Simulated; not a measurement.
## Where V_S-Sb_Al puts its levels in the gap of SrAl2S4 (Cccm)

Wanted: the transition levels of a complex in SrAl2S4 (Cccm), from a cell of 56 host atoms with 1 site emptied and Sb put on another atom's site.

Method: place-levels on PBEsol runs: charge-transition levels and formation energies with image-charge correction and potential alignment at the atomic sites.

## Step 1: Starting point

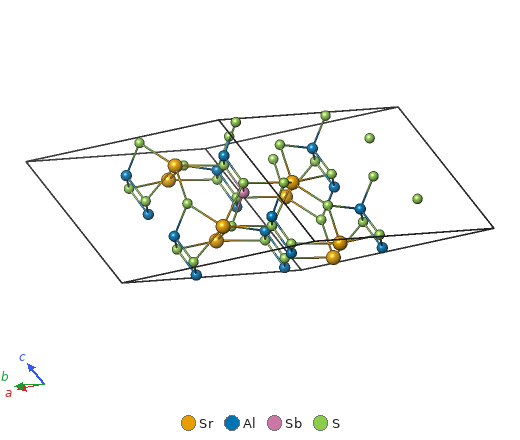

The starting structure, seen from a free direction (strontium orange, aluminium blue, antimony pink, sulfur green). Bonds to atoms that aren't drawn are left out.

The cell holds 55 atoms: 8 Sr, 15 Al, 1 Sb and 31 S. Its edges and angles: a = 14.695 Å, b = 11.978 Å, c = 11.937 Å, α = 75.8°, β = 52.2°, γ = 52.0°. It derives from SrAl2S4 (space group Cccm). Nearest the centre at fractional (0.400, 0.519, 0.855): Sb14 at 1.12 Å, Al12 at 2.37 Å, S48 at 2.66 Å, S30 at 2.88 Å, S25 at 2.97 Å, Sr6 at 3.27 Å, S49 at 3.46 Å, S32 at 3.62 Å.

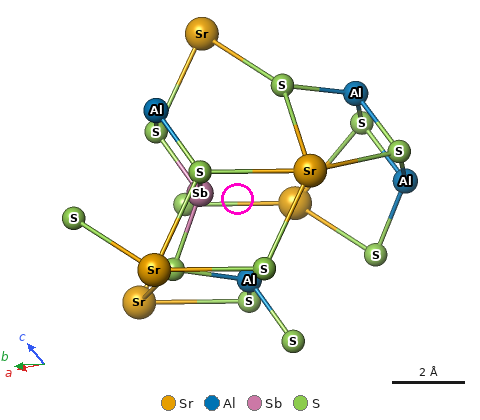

The atoms within 5 Å of the centre. A ring marks the centre wherever it is empty.

Known beforehand: the electronic dielectric constant, (5.15, 4.65, 4.64), and the static one, (9.32, 8.46, 7.92), computed on the host (DFPT, PBEsol).

The cell's shortest repeat is 11.8 Å.

## Step 2: Charge states

Levels follow from differences of total energies between charge states, each relaxed by itself.

The atoms start from small random displacements. Forces are taken at one point at (¼, ¼, ¼). The cell holds 1 electron more than the neutral one, with a uniform background that keeps it neutral on the whole. The electron count is odd, so at least one spin is unpaired; this run locks the moment at 1 μB.

One state's input; the others differ in charge, spin, start and seed, and in occupations where the table says so.

File qm1_M1.relax/input.yaml:

```yaml
crystal:
  lattice:
    - [0.0, 10.36681651, 10.41477529]
    - [5.9170856, 0.0, 10.41477529]
    - [5.9170856, 10.36681651, 0.0]
  atoms:
    - { symbol: Sr, position: [0.375, 0.875, 0.125] }
    - { symbol: Sr, position: [0.375, 0.875, 0.625] }
[... 1 atom line left out ...]
    - { symbol: Sr, position: [0.875, 0.375, 0.625] }
    - { symbol: Sr, position: [0.125, 0.625, 0.375] }
    - { symbol: Sr, position: [0.125, 0.625, 0.875] }
[... 1 atom line left out ...]
    - { symbol: Sr, position: [0.625, 0.125, 0.875] }
    - { symbol: Al, position: [0.11860937, 0.88139063, 0.11981371] }
[... 2 atom lines left out ...]
    - { symbol: Al, position: [0.61860937, 0.38139063, 0.61981371] }
[... 1 atom line left out ...]
    - { symbol: Sb, position: [0.38139063, 0.61860937, 0.88018629] }
[... 6 atom lines left out ...]
    - { symbol: Al, position: [0.13018629, 0.36981371, 0.13139063] }
[... 3 atom lines left out ...]
    - { symbol: S, position: [0.32363617, 0.67636383, 0.09106716] }
    - { symbol: S, position: [0.32363617, 0.67636383, 0.59106716] }
[... 1 atom line left out ...]
    - { symbol: S, position: [0.82363617, 0.17636383, 0.59106716] }
[... 1 atom line left out ...]
    - { symbol: S, position: [0.17636383, 0.82363617, 0.90893284] }
    - { symbol: S, position: [0.67636383, 0.32363617, 0.40893284] }
    - { symbol: S, position: [0.67636383, 0.32363617, 0.90893284] }
    - { symbol: S, position: [0.34106716, 0.15893284, 0.07363617] }
[... 4 atom lines left out ...]
    - { symbol: S, position: [0.15893284, 0.34106716, 0.92636383] }
[... 9 atom lines left out ...]
    - { symbol: S, position: [0.58256905, 0.58256905, 0.66743095] }
    - { symbol: S, position: [0.08256905, 0.58256905, 0.16743095] }
[... 2 atom lines left out ...]
    - { symbol: S, position: [0.58256905, 0.08256905, 0.66743095] }
[... 2 atom lines left out ...]
    - { symbol: S, position: [0.91743095, 0.91743095, 0.83256905] }
  host:
    repeats: [1, 1, 1]
    atoms:
      - { symbol: Sr, position: [0.375, 0.875, 0.125] }
      - { symbol: Sr, position: [0.375, 0.875, 0.625] }
      # ... 54 more atoms of the perfect host
total_charge: -1
basis:
  ecutwfc: 420
  xc_grid: 2
hamiltonian:
  xc: pbesol
kpoints:
  mp_grid: { grid: [1, 1, 1], shift: [0.25, 0.25, 0.25] }
magnetization:
  spin_polarized: true
  initial_magnetization: 1
  spin_locking: { lock_magnetization: hard }
scf:
  occupations: { method: fixed }
  max_iter: 80
output:
  forces: true
  charged_corrections:
    epsilon: [5.15, 4.65, 4.64]
    static_epsilon: [9.32, 8.46, 7.92]
    defect_position: [0.40014, 0.519295, 0.855177]
relax:
  f_tol: 0.03
  max_steps: 80
  random_displacement: { seed: 7950 }
checkpoint:
  write: "../qm1_M1.relax.run"
  compress: false
  write_wavefunctions: true
  write_every: 100000
```

Launch:

```sh
> dft run input.yaml --threads 4 --pin off --max-ram 6594MiB --backend cpu --events-out ev --progress --plain --runs-dir out
```

The run of this state that the levels use, under PBEsol:

File qm1_M1.point/input.yaml:

```yaml
crystal:
  checkpoint: "../qm1_M1.relax.run"
  host: checkpoint
total_charge: -1
basis:
  ecutwfc: 420
  xc_grid: 2
hamiltonian:
  xc: pbesol
kpoints:
  mp_grid: { grid: [1, 1, 1], shift: [0.25, 0.25, 0.25] }
magnetization:
  spin_polarized: true
  initial_magnetization: 1
  spin_locking: { lock_magnetization: hard }
scf:
  occupations: { method: fixed }
  max_iter: 80
output:
  forces: true
  eigenvalues: true
  charged_corrections:
    epsilon: [5.15, 4.65, 4.64]
    static_epsilon: [9.32, 8.46, 7.92]
    defect_position: [0.40014, 0.519295, 0.855177]
  eigenstates: { localisation: true }
  populations: true
  efg: {}
checkpoint:
  read: "../qm1_M1.relax.run"
  write: "../qm1_M1.point.run"
  compress: false
  write_wavefunctions: false
  write_every: 100000
```

Relaxations under PBEsol at one point at (¼, ¼, ¼); times on 4 threads of Arm Neoverse V2, shared host:

```tsv
charge	moment (μB)	occupations	outcome	steps	largest displacement against the far atoms (Å)	time
−1	1	fixed	converged	13	1.23	4.4 min
0	0	fixed	converged	10	0.77	88 s
0	2	fixed	converged	10	0.96	3.5 min
+1	1	fixed	converged	9	0.59	3 min
+2	0	fixed	converged	12	1.29	1.8 min
+2	2	fixed	converged	8	0.59	3.4 min
+3	1	fixed	converged	12	1.28	4.8 min
```

Single points under PBEsol at one point at (¼, ¼, ¼); times on 4 threads of Arm Neoverse V2, shared host:

```tsv
charge	moment (μB)	occupations	outcome	time
−1	1	fixed	converged	28 s
0	0	fixed	converged	13 s
0	2	fixed	converged	29 s
+1	1	fixed	converged	27 s
+2	0	fixed	converged	11 s
+2	2	fixed	converged	30 s
+3	1	fixed	converged	27 s
```

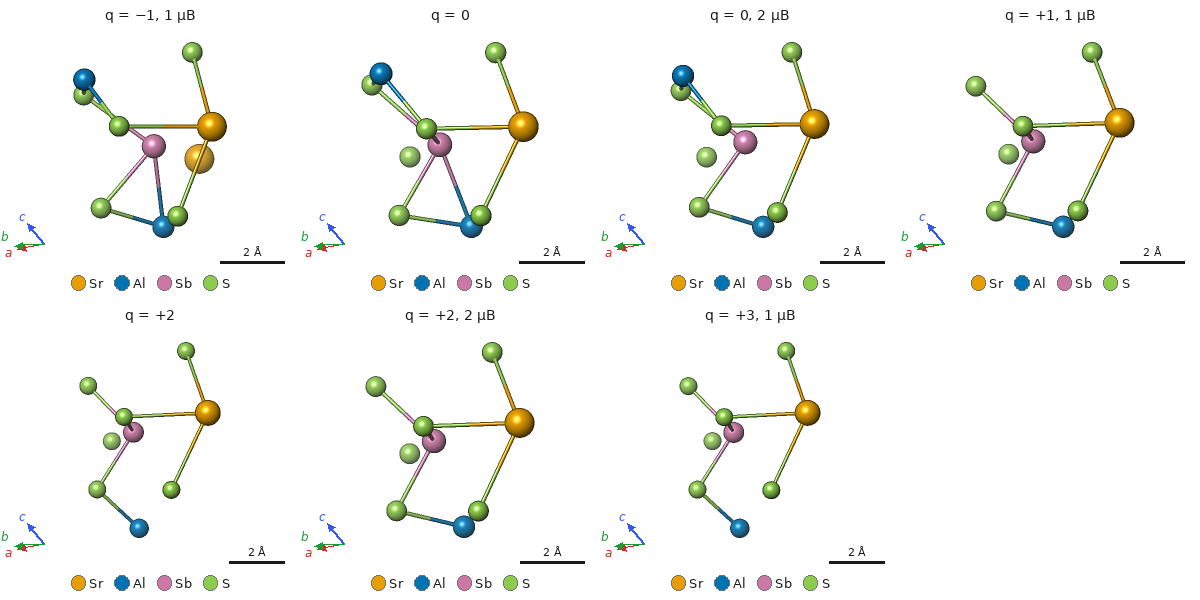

The structures near the centre after relaxation with PBEsol, by charge. Bonds to atoms that aren't drawn are left out.

Distances (Å) from the ideal centre to the nearest atoms after relaxation with PBEsol:

```tsv
charge	moment (μB)	1.	2.	3.	4.	5.	6.
−1	1	Sb 0.29	S 2.37	Al 2.49	S 2.87	Sr 3.30	S 3.49
0	0	Sb 0.56	Al 2.39	S 2.59	S 2.60	S 3.35	Sr 3.37
0	2	Sb 0.40	S 2.47	Al 2.51	S 3.02	S 3.08	Sr 3.35
+1	1	Sb 0.70	Al 2.51	S 2.64	S 2.72	S 3.21	S 3.37
+2	0	Sb 0.66	S 2.70	S 2.79	S 3.00	Al 3.39	S 3.49
+2	2	Sb 0.69	Al 2.51	S 2.63	S 2.72	S 3.20	S 3.35
+3	1	Sb 0.66	S 2.70	S 2.79	S 3.00	Al 3.38	Sr 3.48
```

## Step 3: Levels against the band edges, PBEsol

A charged cell interacts with its images and the background, and its potential has another zero than the host's. place-levels removes the first by a point-charge model, screened by the static dielectric constant since the ions have relaxed around the charge, and the second by comparing potentials at atoms far from the defect.

The host is a run of the defect-free crystal in the same cutoffs, grids and k-points, so that basis and sampling errors cancel in part in the differences. The host is run in a cell of 28 atoms on a matching mesh. Its band edges are searched through the zone by a band path, so the gap is smaller than, or equal to, that on the mesh. Chemical potentials are energies per atom of S (S12 rings, Pnnm, not the stable S8 form), Al (fcc) and Sb (A7 rhombohedral), run with the same functional and cutoff.

File levels.point.yaml:

```yaml
host:
  run: host.point.run
states: [qm1_M1.point.run, q0.point.run, q0_M2.point.run, qp1_M1.point.run, qp2.point.run, qp2_M2.point.run, qp3_M1.point.run]
geometry_from:
  qm1_M1.point.run: qm1_M1.relax.run
  q0.point.run: q0.relax.run
  q0_M2.point.run: q0_M2.relax.run
  qp1_M1.point.run: qp1_M1.relax.run
  qp2.point.run: qp2.relax.run
  qp2_M2.point.run: qp2_M2.relax.run
  qp3_M1.point.run: qp3_M1.relax.run
  host.point.run: host.relax.run
chemical_potentials:
  S:
    energy: -884.879081
    dataset: "<sha256 of the dataset>"
  Al:
    energy: -524.553864
    dataset: <sha256 of the dataset>
  Sb:
    energy: -6408.086395
    dataset: "<sha256 of the dataset>"
```

Launch:

```sh
> dft place-levels levels.point.yaml -- --threads 4 --pin off --max-ram 6594MiB
```

Numbers of over 12 decimals in the logs are rounded to 6 here.

The program printed:

```text
[... repeated set-up lines and file paths are left out, and long positions are rounded to six places ...]
(+3/+2) 0.000 eV above the valence edge (-0.698 eV without the band-filling correction), 3.799 eV under the conduction edge
(+2/+1) 1.803 eV above the valence edge, 1.996 eV under the conduction edge; not on the lower envelope
(+1/0) 1.725 eV above the valence edge, 2.074 eV under the conduction edge; not on the lower envelope
(0/-1) 2.043 eV above the valence edge, 1.756 eV under the conduction edge
(+2/0) 1.764 eV above the valence edge, 2.035 eV under the conduction edge: charges between them are lowest nowhere
formation energy of charge +3: +2.160 eV with the Fermi level at the valence edge
formation energy of charge +2: +2.160 eV with the Fermi level at the valence edge
formation energy of charge +1: +3.963 eV with the Fermi level at the valence edge
formation energy of charge 0: +5.688 eV with the Fermi level at the valence edge
formation energy of charge -1: +7.732 eV with the Fermi level at the valence edge
  edges by pbesol, gap 3.799 eV; the host is sampled to repeats of 11.94 Å
  the defect's cells are sampled to repeats of 11.94 Å, like sampling
  charge +3: -69738.8456 eV with its correction of +1.426 eV, at epsilon [9.32, 8.46, 7.92], aligned at sites: -0.1944 eV, mean over 20 atomic sites at or beyond 5.92 Å from the defect at [0.4001, 0.5193, 0.8552], with +0.000000 for the charge's moments and [...]
  charge +2: -69735.0986 eV with its correction of +0.772 eV, at epsilon [9.32, 8.46, 7.92], aligned at sites: -0.0602 eV, mean over 20 atomic sites at or beyond 5.92 Å from the defect at [0.4001, 0.5193, 0.8552], with -0.044360 for the charge's moments and [...]
  charge +1: -69728.8505 eV with its correction of +0.223 eV, at epsilon [9.32, 8.46, 7.92], aligned at sites: +0.0002 eV, mean over 20 atomic sites at or beyond 5.92 Å from the defect at [0.4001, 0.5193, 0.8552], with -0.006140 for the charge's moments and [...]
  charge 0: +0.000 eV for its dipole among its images, +0.649 omitted
  charge -1: -69716.1920 eV with its correction of +0.157 eV, at epsilon [9.32, 8.46, 7.92], aligned at sites: +0.0661 eV, mean over 20 atomic sites at or beyond 5.92 Å from the defect at [0.4001, 0.5193, 0.8552], with +0.019259 for the charge's moments and [...]
  charge +2: states[5] (qp2_M2.point.run) stands 2.245 eV higher, with a moment of 2.00 μB against 0.00
  charge 0: states[2] (q0_M2.point.run) stands 0.273 eV higher, with a moment of 2.00 μB against 0.00
  of states[6] (qp3_M1.point.run): how wide its charge is, is not read beside other atoms or cores, and a band state would take no correction. [...]
  of states[4] (qp2.point.run): how wide its charge is, is not read beside other atoms or cores, and a band state would take no correction. [...]
  of states[3] (qp1_M1.point.run): how wide its charge is, is not read beside other atoms or cores, and a band state would take no correction. [...]
  of states[1] (q0.point.run): the far atoms show a dipole or second moment of the defect's charge, for which the correction takes or leaves out 0.649 eV: further moments aren't read, and the relaxed atoms' own pattern can pass for one, so compare a larger [...]
  of states[0] (qm1_M1.point.run): how wide its charge is, is not read beside other atoms or cores, and a band state would take no correction. [...]
  of states[5] (qp2_M2.point.run): how wide its charge is, is not read beside other atoms or cores, and a band state would take no correction. [...]
  of states[2] (q0_M2.point.run): its displacements don't fall off away from the defect: farther atoms stand 0.017 Å off the host's places. [...]
```

Wall time 0.35 s (4 threads of Arm Neoverse V2, shared host).

Levels between the charges placed, in eV above the valence top:

```tsv
	gap (eV)	(+3/+2)	(+2/+1)	(+1/0)	(0/−1)
PBEsol	3.80	0.00	1.80	1.73	2.04
```

Corrections by state:

```tsv
charge	moment (μB)	image terms and alignment (eV)	band filling (eV)	ε used	over the lowest of its charge, as the program ranks them, band filling apart (eV)
+3	1.0	1.426	-0.698	principal values (7.92, 8.46, 9.32)	0.000
+2	0.0	0.772	-	principal values (7.92, 8.46, 9.32)	0.000
+1	1.0	0.223	-	principal values (7.92, 8.46, 9.32)	0.000
0	0.0	0.000	-	-	0.000
−1	1.0	0.157	-	principal values (7.92, 8.46, 9.32)	0.000
+2	2.0	0.600	-	principal values (7.92, 8.46, 9.32)	2.245
0	2.0	0.000	-	-	0.273
```

From the program's caveats on the states, each cut to its opening words:

- charge +3 (1 μB), +2, +1 (1 μB), −1 (1 μB), +2 (2 μB): how wide its charge is, is not read beside other atoms or cores, and a band state would take no correction
- charge +3 (1 μB): a band-filling correction moves a carrier to the host's band edge, which changes its energy by -0.698 eV
- charge +3 (1 μB): its displacements don't fall off away from the defect: farther atoms stand 0.052 Å off the host's places
- charge +3 (1 μB), +1 (1 μB): flagged: stability check not made
- charge +2: the far atoms show a dipole or second moment of the defect's charge, for which the correction takes or leaves out 0.089 eV: further moments aren't read, and [...]
- charge +2: its displacements don't fall off away from the defect: farther atoms stand 0.046 Å off the host's places
- charge +1 (1 μB): its displacements don't fall off away from the defect: farther atoms stand 0.029 Å off the host's places
- charge 0: the far atoms show a dipole or second moment of the defect's charge, for which the correction takes or leaves out 0.649 eV: further moments aren't read, and [...]
- charge −1 (1 μB): its displacements don't fall off away from the defect: farther atoms stand 0.054 Å off the host's places
- charge +2 (2 μB): its alignment with the host at atomic sites is doubtful: the mean over the far sites moves by +0.0539 eV from their farther parts to their nearer, more than [...]
- charge +2 (2 μB): its displacements don't fall off away from the defect: farther atoms stand 0.038 Å off the host's places
- charge +2 (2 μB): its moments are held at its close (magnetization.spin_locking), by a field of 0.883 eV a Bohr magneton, and its energy and levels are of the state that this [...]
- charge 0 (2 μB): its displacements don't fall off away from the defect: farther atoms stand 0.017 Å off the host's places

Chemical potentials of the elements' reference phases, run alike. Formation energy by charge state (elemental references; gap 3.80 eV):

```tsv
charge	at valence top (eV)	at conduction bottom (eV)	correction included (eV)
+3	2.16	13.56	0.73
+2	2.16	9.76	0.77
+1	3.96	7.76	0.22
0	5.69	5.69	0.00
−1	7.73	3.93	0.16
```

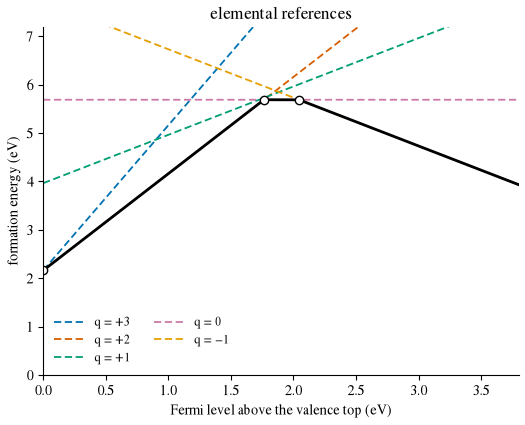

Formation energy against Fermi level; the thick line follows the lowest charge state and circles mark the transition levels.

Transition levels lie at 0.00 eV (+3/+2), 1.76 eV (+2/0) and 2.04 eV (0/−1) above the valence top. The step +2/0 skips a computed charge state: negative-U behaviour.

## Step 4: What a wrong or other choice does

In this try the input is made faulty on purpose, to show what that does.

Another version of the file is tried.

levels.try0.yaml is levels.point.yaml with these lines changed:

```diff
-  run: host.point.run
+  run: qm1_M1.point.run
```

Launch:

```sh
> dft place-levels levels.try0.yaml -- --threads 4 --pin off --max-ram 6594MiB
```

The program printed:

```text
Error: geometry_from (host.point.run): no state or end of a change is of that run, nor, for geometry_from, the host
```

Wall time 0.01 s (4 threads of Arm Neoverse V2, shared host).

The change: a defect cell named as host.

No levels were formed: the file was rejected.

## Step 5: Summary of results

```yaml
gap_of_the_host: 3.80 eV (PBEsol)
level_plus_3_plus_2: 0.00 eV above the valence top (-0.70 eV above the valence top without the band-filling term)
level_plus_2_plus_1: 1.80 eV above the valence top, not a change between lowest states
level_plus_1_over_0: 1.73 eV above the valence top, not a change between lowest states
level_0_minus_1: 2.04 eV above the valence top
level_plus_2_over_0: 1.76 eV above the valence top
lowest_of_the_charges_placed_just_above_the_valence_top_0p02_ev: +2
lowest_of_the_charges_placed_just_below_the_conduction_bottom_0p02_ev: −1
lowest_formation_energy_at_mid_gap_of_the_charges_run_elemental_references: 5.69 eV
```

What this shows: Of the charges placed (−1, 0, +1, +2 and +3), the lowest changes at 1.76 eV (+2/0) and 2.04 eV (0/−1) above the valence top, in a gap of 3.80 eV. (+2/0) passes over charge +1, which lies 0.04 eV above the two there; a lower structure or spin state of it, if missed, would change that. Charges below −1 were not placed, so these runs say nothing of levels that involve them. States placed: +3 at 1 μB; +2 at 0 μB and 2 μB; +1 at 1 μB; 0 at 0 μB and 2 μB; −1 at 1 μB. Other spin states or structures, where not listed, weren't placed. The program finds carriers beyond a band edge of the host and adds a band-filling term at charge +3 (-0.70 eV); steps to such a charge show no bound level, and a defect level inside a band would be read the same way. Sb is taken at its element; compounds, which aren't counted here, bound the chemical potentials and would shift these formation energies. The program doubts the alignment of potentials for at least one state, a sign that the cell is small. Keep in mind: one k-point off the zone centre stands for the whole zone; PBEsol makes the gap too small and tends to spread out bound carriers; spin–orbit coupling, which can matter with heavy atoms, is left out.

[Logs are printed without paths, hosts, clocks, repeated set-up lines and the standing remarks that a program may print on its own settings, such as how far it seeks lower states.]

[Hosts, paths, dates, database ids (printed as entryN), source tags and the programs' standing remarks are cut or masked in the printed files.]

[Where a table of states has a column of steps, it counts the stored structures, which are thinned; the runs took as many ionic steps or more.]

[A defect's name tells the site on which it was built; relaxed atoms can leave that site.]

[For some hosts the program warned that the k-mesh of the response run may be too coarse for force constants and the static dielectric constant; such warnings are not shown here.]
